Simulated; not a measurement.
# Run report: HgPdH, geometry relaxation (part 1 of 2)

System: HgPdH (P4/mmm, 3 atoms in the cell).
Method: DFT, r2SCAN, plane waves, PAW, no spin polarisation.

The structure derives from an entry of the Crystallography Open Database.

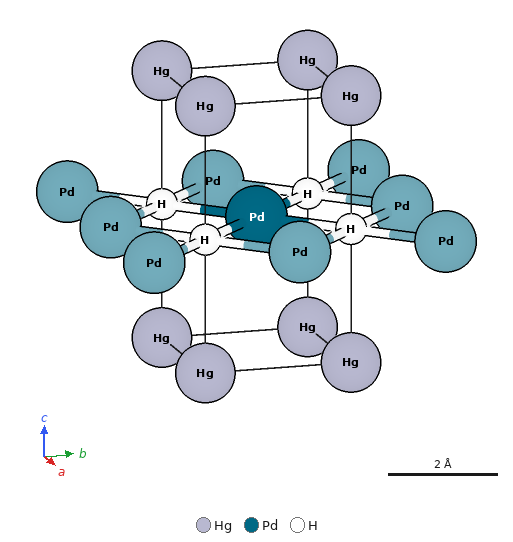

*The starting structure (ball-and-stick view of the cell of the calculation, seen slightly off an axis; neighbours outside the cell are drawn fainter).*

**Input**
```yaml
crystal:
  lattice:
    - [2.8107567369, 0.0, 0.0]
    - [0.0, 2.8107567369, 0.0]
    - [0.0, 0.0, 5.0869215879]
  atoms:
    - { symbol: Hg, position: [0.0, 0.0, 0.0] }
    - { symbol: Pd, position: [0.5, 0.5, 0.5] }
    - { symbol: H, position: [0.0, 0.0, 0.5] }
basis:
  ecutwfc: 500
kpoints:
  mp_grid: { grid: [12, 12, 8] }
hamiltonian:
  xc: r2scan
scf:
  occupations: { method: gaussian, width: 0.1 }
  lower_state_search: full
output:
  forces: true
  eigenvalues: true
  stress: true
relax:
  adjacent_minimum: "off"
  f_tol: 0.025
  max_steps: 70
  cell: { stress_tol: 0.12 }
```

Machine: 2 threads of Arm Neoverse V1, 24 GiB of memory available, shared host.

Command:
```bash
dft run input.yaml --threads 2 --pin off --max-ram 5120MiB --backend cpu --events-out ev --progress --plain --runs-dir out
```

**Output**
```
the run goes by scf.lower_state_search full: where its kind and settings allow, a search for a lower-energy state can add stability tests and further SCF calculations, which can take many times as long as the SCF (see the manual's entry of the key); standard usually adds fewer, off none
Engine: dft, aarch64-unknown-linux-gnu
Pseudopotentials: kind: paw
Pseudopotential: Hg, paw, valence charge 20, recommended cutoff 500 eV (meta_gga), Hg.paw
Pseudopotential: Pd, paw, valence charge 18, recommended cutoff 500 eV (meta_gga), Pd.paw
Pseudopotential: H, paw, valence charge 1, recommended cutoff 500 eV (meta_gga), H.paw
Functional definition: r2SCAN
  parameter k0 = 0.174
  parameter k1 = 0.065
  parameter a1 = 4.9479
  exchange = r2scan_x(k0 = k0, k1 = k1, a1 = a1)
  correlation = r2scan_c
Crystal: 3 atoms, lattice volume = 40.188 Å³
Basis set: ecut = 500 eV, 1027 PW (Γ), exchange–correlation on 96×96×160 points (64 copies of the dense FFT grid, shifted against one another)
Bands: 24, of which v1, the nominal top of the filled ones, is band 20 counted from 1 (19 counted from 0)
Symmetry: 16 space group operations
Space group: P4/mmm (ITA 123), of the structure as read, at distance tolerance 3.4e-5 Å
k-points: 140 of 1152
Non-local potential: Hg, projectors of the file, l = 0: 3, l = 1: 2, l = 2: 2, l = 3: 1
Non-local potential: Pd, projectors of the file, l = 0: 2, l = 1: 2, l = 2: 2, l = 3: 1
Non-local potential: H, projectors of the file, l = 0: 2, l = 1: 1
PAW form: soft (Blöchl's): semilocal exchange-correlation on the pseudo side does not see the compensation charge
PAW frozen core: Hg, regenerated for the run's functional (the file was generated under x = pbe(κ = 0.804, μ = 0.2195149727645171), c = pbe(β = 0.06672455060314922))
PAW frozen core: Pd, regenerated for the run's functional (the file was generated under x = pbe(κ = 0.804, μ = 0.2195149727645171), c = pbe(β = 0.06672455060314922))
PAW one-centre angular grid: Hg, 590 points (default); XC on 160 Gauss nodes
PAW one-centre angular grid: Pd, 590 points (default); XC on 160 Gauss nodes
PAW one-centre angular grid: H, 302 points (default); XC on 160 Gauss nodes
Initial density: superposition of atomic densities (neutral atoms: chi_scale 0, normalization atom), corrected by the library's trained network
Initial wavefunctions: pseudopotential atomic-orbital guess
Functional: x = r2scan, c = r2scan; τ floored in thin density (d = 2e-4 eV/Å³)
SCF iter   1: F=-20829.217892 eV  HF=-20829.297894 eV  |F-HF|=8.00e-2  |Δ(HF+E_count)|=         —  Δρ=1.56e-2  dr2=1.21e-1  dr2_τ=1.94e-2  ethr=1.77e-3  ⟨swp⟩=5.3  Hψ=14079  notcnv=0
preconditioner: auto → Kerker (q_TF=auto, 2.715 Å⁻¹)  [metal: Δε(μ)=0.036 eV  Ē_g=11.470 eV  σ=0.100 eV  W_gap=0.19  n_scr=16 (ndim 8)  ℏωp=28.1 eV  f_vac=0.000  D(μ)=0.78/eV (n_scr^D=2)]
SCF iter   2: F=-20829.284479 eV  HF=-20829.288894 eV  |F-HF|=4.41e-3  |Δ(HF+E_count)|=   9.00e-3  Δρ=6.88e-3  dr2=1.49e-2  dr2_τ=1.97e-3  ethr=3.10e-4  ⟨swp⟩=2.0  Hψ=5513  notcnv=0  defer=17
SCF iter   3: F=-20829.286121 eV  HF=-20829.289419 eV  |F-HF|=3.30e-3  |Δ(HF+E_count)|=   5.25e-4  Δρ=3.02e-3  dr2=6.02e-3  dr2_τ=2.02e-4  ethr=3.81e-5  ⟨swp⟩=1.0  Hψ=3868  notcnv=0  defer=17
SCF iter   4: F=-20829.288772 eV  HF=-20829.288927 eV  |F-HF|=1.55e-4  |Δ(HF+E_count)|=   4.92e-4  Δρ=8.03e-4  dr2=4.71e-4  dr2_τ=2.13e-5  ethr=1.54e-5  ⟨swp⟩=1.5  Hψ=4165  notcnv=0  defer=17
SCF iter   5: F=-20829.288955 eV  HF=-20829.288964 eV  |F-HF|=8.35e-6  |Δ(HF+E_count)|=   3.68e-5  Δρ=2.52e-4  dr2=4.43e-5  dr2_τ=1.26e-6  ethr=1.21e-6  ⟨swp⟩=2.5  Hψ=5183  notcnv=0  defer=17
SCF iter   6: F=-20829.288989 eV  HF=-20829.288989 eV  |F-HF|=2.01e-7  |Δ(HF+E_count)|=   2.56e-5  Δρ=8.78e-5  dr2=3.94e-6  dr2_τ=1.46e-7  ethr=1.14e-7  ⟨swp⟩=2.1  Hψ=4495  notcnv=0  defer=18
SCF iter   7: F=-20829.288991 eV  HF=-20829.288991 eV  |F-HF|=1.29e-7  |Δ(HF+E_count)|=   1.17e-6  Δρ=2.49e-5  dr2=2.41e-7  dr2_τ=1.31e-8  ethr=1.01e-8  ⟨swp⟩=2.2  Hψ=4495  notcnv=0  defer=18
SCF iter   8: F=-20829.288991 eV  HF=-20829.288991 eV  |F-HF|=5.25e-9  |Δ(HF+E_count)|=   1.86e-7  Δρ=5.22e-6  dr2=1.37e-8  dr2_τ=8.50e-10  ethr=2.56e-10  ⟨swp⟩=5.9  Hψ=13083  notcnv=0
SCF 1 converged in 8 iterations: F = -20829.288991 eV  dr2 = 1.37e-8
  greatest PAW one-centre occupation: 1.003 electrons in one spin orbital (limit 2), on the Pd atom at site 1 (counted from 0), in its partial waves of l = 0
relax step   1: F+E_penalty+E_count = -20829.28899074 eV  Δ(F+E_penalty+E_count) = +0.000e0 eV  max|allowed force component| = 2.958e-29 eV/Å  Δτ_max = 0.0000 Å  P = -0.433 GPa  Ω = 40.188 Å³  (8 SCF iters, dr2 threshold 1.00e-7 eV, accepted)
Crystal: 3 atoms, lattice volume = 40.064 Å³
Basis set: ecut = 500 eV, 1003 PW (Γ), exchange–correlation on 96×96×160 points (64 copies of the dense FFT grid, shifted against one another)
Initial density: handed on by an earlier stage of this run
Initial wavefunctions: those handed on with the density
iter 1 solved again at ethr=8.89e-7 eV; its pass at ethr=3.10e-3 eV (dr2=3.47e-4 eV) is discarded
SCF iter   1: F=-20829.289708 eV  HF=-20829.284937 eV  |F-HF|=4.77e-3  |Δ(HF+E_count)|=         —  Δρ=9.04e-4  dr2=2.86e-4  dr2_τ=4.70e-3  ethr=8.89e-7  ⟨swp⟩=2.1  Hψ=19707  notcnv=0
preconditioner: auto → Kerker (q_TF=auto, 2.716 Å⁻¹)  [metal: Δε(μ)=0.056 eV  Ē_g=11.442 eV  σ=0.100 eV  W_gap=0.31  n_scr=16 (ndim 8)  ℏωp=28.1 eV  f_vac=0.000  D(μ)=0.85/eV (n_scr^D=2)]
SCF iter   2: F=-20829.290097 eV  HF=-20829.290134 eV  |F-HF|=3.68e-5  |Δ(HF+E_count)|=   5.20e-3  Δρ=5.35e-4  dr2=8.66e-5  dr2_τ=7.06e-6  ethr=7.34e-7  ⟨swp⟩=2.0  Hψ=6039  notcnv=0
SCF iter   3: F=-20829.290118 eV  HF=-20829.290129 eV  |F-HF|=1.07e-5  |Δ(HF+E_count)|=   4.74e-6  Δρ=3.07e-4  dr2=3.08e-5  dr2_τ=1.09e-6  ethr=2.22e-7  ⟨swp⟩=1.0  Hψ=3360  notcnv=0
SCF iter   4: F=-20829.290127 eV  HF=-20829.290127 eV  |F-HF|=6.92e-7  |Δ(HF+E_count)|=   1.67e-6  Δρ=4.73e-5  dr2=1.42e-6  dr2_τ=1.40e-7  ethr=7.91e-8  ⟨swp⟩=2.1  Hψ=4215  notcnv=0
SCF iter   5: F=-20829.290127 eV  HF=-20829.290128 eV  |F-HF|=1.80e-7  |Δ(HF+E_count)|=   1.03e-7  Δρ=2.11e-5  dr2=4.45e-7  dr2_τ=7.22e-9  ethr=7.69e-10  ⟨swp⟩=5.0  Hψ=13212  notcnv=0
SCF iter   6: F=-20829.290128 eV  HF=-20829.290128 eV  |F-HF|=1.33e-8  |Δ(HF+E_count)|=   2.02e-8  Δρ=6.46e-6  dr2=3.40e-8  dr2_τ=1.65e-9  ethr=7.69e-10  ⟨swp⟩=4.8  Hψ=12329  notcnv=0
SCF 2 converged in 6 iterations: F = -20829.290128 eV  dr2 = 3.40e-8
relax step   2: F+E_penalty+E_count = -20829.29012756 eV  Δ(F+E_penalty+E_count) = -1.137e-3 eV  max|allowed force component| = 1.688e-29 eV/Å  Δτ_max = 0.0000 Å  P = +0.351 GPa  Ω = 40.064 Å³  energy of the carried Pulay correction = +1.308e-4 eV  (6 SCF iters, dr2 threshold 3.00e-7 eV, accepted)
Crystal: 3 atoms, lattice volume = 40.335 Å³
Basis set: ecut = 500 eV, 1011 PW (Γ), exchange–correlation on 96×96×160 points (64 copies of the dense FFT grid, shifted against one another)
iter 1 solved again at ethr=1.36e-6 eV; its pass at ethr=3.10e-3 eV (dr2=5.29e-4 eV) is discarded
SCF iter   1: F=-20829.289433 eV  HF=-20829.285520 eV  |F-HF|=3.91e-3  |Δ(HF+E_count)|=         —  Δρ=1.04e-3  dr2=6.04e-4  dr2_τ=3.54e-3  ethr=1.36e-6  ⟨swp⟩=2.0  Hψ=17369  notcnv=0
preconditioner: auto → Kerker (q_TF=auto, 2.713 Å⁻¹)  [metal: Δε(μ)=0.067 eV  Ē_g=11.400 eV  σ=0.100 eV  W_gap=0.36  n_scr=16 (ndim 8)  ℏωp=28.0 eV  f_vac=0.000  D(μ)=0.92/eV (n_scr^D=2)]
SCF iter   2: F=-20829.290032 eV  HF=-20829.290057 eV  |F-HF|=2.47e-5  |Δ(HF+E_count)|=   4.54e-3  Δρ=5.42e-4  dr2=7.23e-5  dr2_τ=2.11e-5  ethr=1.36e-6  ⟨swp⟩=2.0  Hψ=6207  notcnv=0
SCF iter   3: F=-20829.290082 eV  HF=-20829.290076 eV  |F-HF|=5.87e-6  |Δ(HF+E_count)|=   1.93e-5  Δρ=2.68e-4  dr2=1.38e-5  dr2_τ=1.46e-6  ethr=1.85e-7  ⟨swp⟩=2.3  Hψ=4330  notcnv=0
SCF iter   4: F=-20829.290081 eV  HF=-20829.290086 eV  |F-HF|=4.79e-6  |Δ(HF+E_count)|=   9.81e-6  Δρ=1.02e-4  dr2=5.97e-6  dr2_τ=2.19e-7  ethr=3.55e-8  ⟨swp⟩=2.0  Hψ=5941  notcnv=0
SCF iter   5: F=-20829.290084 eV  HF=-20829.290085 eV  |F-HF|=1.14e-6  |Δ(HF+E_count)|=   7.55e-7  Δρ=5.03e-5  dr2=1.47e-6  dr2_τ=3.94e-8  ethr=1.53e-8  ⟨swp⟩=1.1  Hψ=3372  notcnv=0
SCF iter   6: F=-20829.290085 eV  HF=-20829.290085 eV  |F-HF|=1.57e-7  |Δ(HF+E_count)|=   2.03e-7  Δρ=1.72e-5  dr2=2.14e-7  dr2_τ=4.04e-9  ethr=7.69e-10  ⟨swp⟩=2.7  Hψ=11487  notcnv=0
SCF 3 converged in 6 iterations: F = -20829.290085 eV  dr2 = 2.14e-7
relax step   3: F+E_penalty+E_count = -20829.29008495 eV  Δ(F+E_penalty+E_count) = +4.261e-5 eV  max|allowed force component| = 4.166e-30 eV/Å  Δτ_max = 0.0000 Å  P = -0.104 GPa  Ω = 40.335 Å³  energy of the carried Pulay correction = -1.162e-4 eV  (6 SCF iters, dr2 threshold 3.00e-7 eV, accepted)
Initial wavefunctions: pseudopotential atomic-orbital guess (no wavefunctions were taken with the density)
iter 1 solved again at ethr=1.22e-8 eV; its pass at ethr=3.10e-3 eV (dr2=4.76e-6 eV) is discarded
SCF iter   1: F=-20829.290194 eV  HF=-20829.290107 eV  |F-HF|=8.79e-5  |Δ(HF+E_count)|=         —  Δρ=1.76e-4  dr2=4.57e-7  dr2_τ=8.31e-7  ethr=1.22e-8  ⟨swp⟩=3.5  Hψ=23487  notcnv=0
preconditioner: auto → Kerker (q_TF=auto, 2.713 Å⁻¹)  [metal: Δε(μ)=0.074 eV  Ē_g=11.399 eV  σ=0.100 eV  W_gap=0.40  n_scr=16 (ndim 8)  ℏωp=28.0 eV  f_vac=0.000  D(μ)=0.93/eV (n_scr^D=2)]
SCF iter   2: F=-20829.290197 eV  HF=-20829.290172 eV  |F-HF|=2.58e-5  |Δ(HF+E_count)|=   6.50e-5  Δρ=8.89e-5  dr2=1.31e-7  dr2_τ=1.22e-6  ethr=1.17e-9  ⟨swp⟩=2.0  Hψ=4945  notcnv=0
SCF iter   3: F=-20829.290197 eV  HF=-20829.290197 eV  |F-HF|=1.82e-8  |Δ(HF+E_count)|=   2.59e-5  Δρ=5.39e-6  dr2=2.13e-8  dr2_τ=2.28e-9  ethr=3.36e-10  ⟨swp⟩=2.0  Hψ=4984  notcnv=0
SCF iter   4: F=-20829.290197 eV  HF=-20829.290197 eV  |F-HF|=1.05e-8  |Δ(HF+E_count)|=   1.89e-8  Δρ=3.03e-6  dr2=4.71e-9  dr2_τ=7.04e-10  ethr=5.47e-11  ⟨swp⟩=2.0  Hψ=4177  notcnv=0
SCF iter   5: F=-20829.290197 eV  HF=-20829.290197 eV  |F-HF|=7.28e-11  |Δ(HF+E_count)|=   1.20e-8  Δρ=7.28e-7  dr2=4.14e-10  dr2_τ=2.78e-11  ethr=1.21e-11  ⟨swp⟩=2.3  Hψ=4821  notcnv=0
SCF iter   6: F=-20829.290197 eV  HF=-20829.290197 eV  |F-HF|=1.46e-11  |Δ(HF+E_count)|=  2.55e-10  Δρ=1.72e-7  dr2=1.42e-11  dr2_τ=1.29e-12  ethr=1.00e-12  ⟨swp⟩=4.0  Hψ=10973  notcnv=0
SCF 4 converged in 6 iterations: F = -20829.290197 eV  dr2 = 1.42e-11
relax step   4: F+E_penalty+E_count = -20829.29019744 eV  Δ(F+E_penalty+E_count) = -1.125e-4 eV  max|allowed force component| = 9.861e-32 eV/Å  Δτ_max = 0.0000 Å  P = -0.104 GPa  Ω = 40.335 Å³  stress off target by 1.09e-1 GPa  SCF on the basis re-selected at this cell (its energy is not comparable with the rows above)  (6 SCF iters)
```

Run time: the run behind this (3 atoms in its input) took 39 s on 2 threads of Arm Neoverse V1. The machine was shared with other jobs. The program was a development build.
